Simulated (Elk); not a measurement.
# Collinear magnetic orders of TiClO with Elk

Wanted: the moments of TiClO and the energy of each order that was tried.

Main program and level: Elk 11.2.3 (patched build); PBE with U = 3.00 eV on Ti d; all-electron APW+lo, Dirac cores, scalar-relativistic bands.

The database entry behind the starting cell differs from later determinations by our own check (old inner coordinates), so it need not match the best structure at ambient conditions.

## Step 1: Set-up

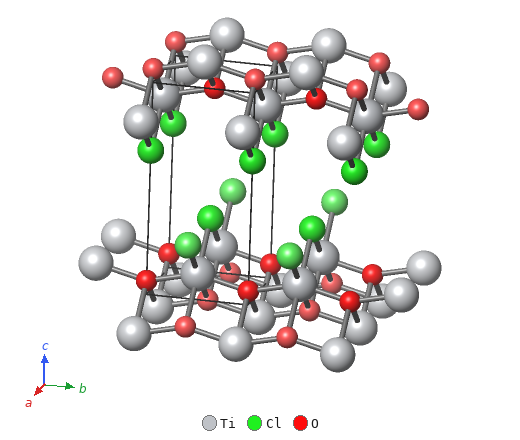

The cell as given, slightly off an axis (titanium light grey, chlorine green, oxygen red). 1×2×1 cells are drawn. Some periodic images of atoms are drawn too.

## Step 2: Run 1 (ferro ++)

Parallel moments need no larger cell; this start tests for a ferromagnetic state only. A Hubbard term is added for the open shell, at a value in common use.

Moments are seeded by fields in the spheres (the last three columns under atoms), set against the wanted direction and reduced each loop.

elk.in reads:

```
tasks
  0

xctype
  20

rgkmax
  7.0

nempty
  8

swidth
  0.003675

reducebf
  0.6

epsengy
  1e-05

maxscl
  100

lmaxi
  3

spinpol
  .true.

sppath
  './'

avec
  6.38727430124 0.00000000000 0.00000000000
  0.00000000000 7.16206201233 0.00000000000
  0.00000000000 0.00000000000 15.17450078074

atoms
  3
  'Ti.in'
  2
  0.0000000000 0.5000000000 0.1220000000   0.000000 0.000000 -0.100000
  0.5000000000 0.0000000000 0.8780000000   0.000000 0.000000 -0.100000
  'Cl.in'
  2
  0.5000000000 0.5000000000 0.3200000000   0.000000 0.000000 0.000000
  0.0000000000 0.0000000000 0.6800000000   0.000000 0.000000 0.000000
  'O.in'
  2
  0.5000000000 0.5000000000 0.9350000000   0.000000 0.000000 0.000000
  0.0000000000 0.0000000000 0.0650000000   0.000000 0.000000 0.000000

ngridk
  8 6 4

dft+u
  1 1
  1 2 0.110248 0.000000
```

Command:

```bash
$ OMP_NUM_THREADS=4 elk
```

The next run changes these lines of the input before it:

```diff
@@ -43,3 +43,3 @@
   0.0000000000 0.5000000000 0.1220000000   0.000000 0.000000 -0.100000
-  0.5000000000 0.0000000000 0.8780000000   0.000000 0.000000 -0.100000
+  0.5000000000 0.0000000000 0.8780000000   0.000000 0.000000 0.100000
   'Cl.in'
```

The next run changes these lines of the input before it:

```diff
@@ -15,5 +15,2 @@
 
-reducebf
-  0.6
-
 epsengy
@@ -26,5 +23,2 @@
   3
-
-spinpol
-  .true.
 
@@ -42,4 +36,4 @@
   2
-  0.0000000000 0.5000000000 0.1220000000   0.000000 0.000000 -0.100000
-  0.5000000000 0.0000000000 0.8780000000   0.000000 0.000000 0.100000
+  0.0000000000 0.5000000000 0.1220000000   0.000000 0.000000 0.000000
+  0.5000000000 0.0000000000 0.8780000000   0.000000 0.000000 0.000000
   'Cl.in'
```

Before running: what should come out for the largest site moment?

Opposed moments of equal size cancel, so the cell has no net moment. Symmetry leaves 3 kinds of site among the 6 atoms, and equivalent atoms carry values of equal size. The lowest state found is antiferromagnetic, reached from the start antiferro +-, with moments up to 0.814 μB.

| Property | Result |
| --- | --- |
| lowest state found | antiferromagnetic (started as antiferro +-) |
| largest site moment | 0.814 μB |
| next state | ferromagnetic, 1.08 meV a seeded atom higher |
| run without spin seeds, over the lowest | 460 meV a seeded atom |

The two lowest states lie so close that the mesh, the functional or spin–orbit coupling could swap them. Under a U a spinless open shell is left with part-filled orbitals, which the U penalises, so its energy is no clean measure of what the moments gain. Only 3 starts are shown; other collinear patterns, canted and longer-period orders are not. With a GGA and lmaxo under 10 this build's totals carry angular errors that reach some ten meV an atom in oxides, so smaller differences are in doubt. Under a U a part-filled d shell can order its orbitals; no such lower state was searched for, and the cell's symmetry can forbid it.

Wall times in the study that this comes from, which may hold more runs than are used here (Elk, TiClO, 6 atoms, k-mesh 8×6×4), all on 4 threads of Arm Neoverse V1, shared host:

| level | runs | wall time |
| --- | --- | --- |
| PBE+U, LAPW, spin-polarised | 3 | 59 s to 8.8 min each |
| PBE+U, LAPW | 1 | 3.3 min |

[Logs and program files are shortened in this print: banners, set-up blocks, solver, clock and traceback lines can be left out without a mark of their own.]

[Logs are printed without paths, hosts, clocks, repeated set-up lines and the standing remarks that a program may print on its own settings, such as how far it seeks lower states.]

[Hosts, paths, dates, database ids (printed as entryN), source tags and the programs' standing remarks are cut or masked in the printed files.]

[Where a cell is said to come from a database of computed structures, the database is the Materials Project.]
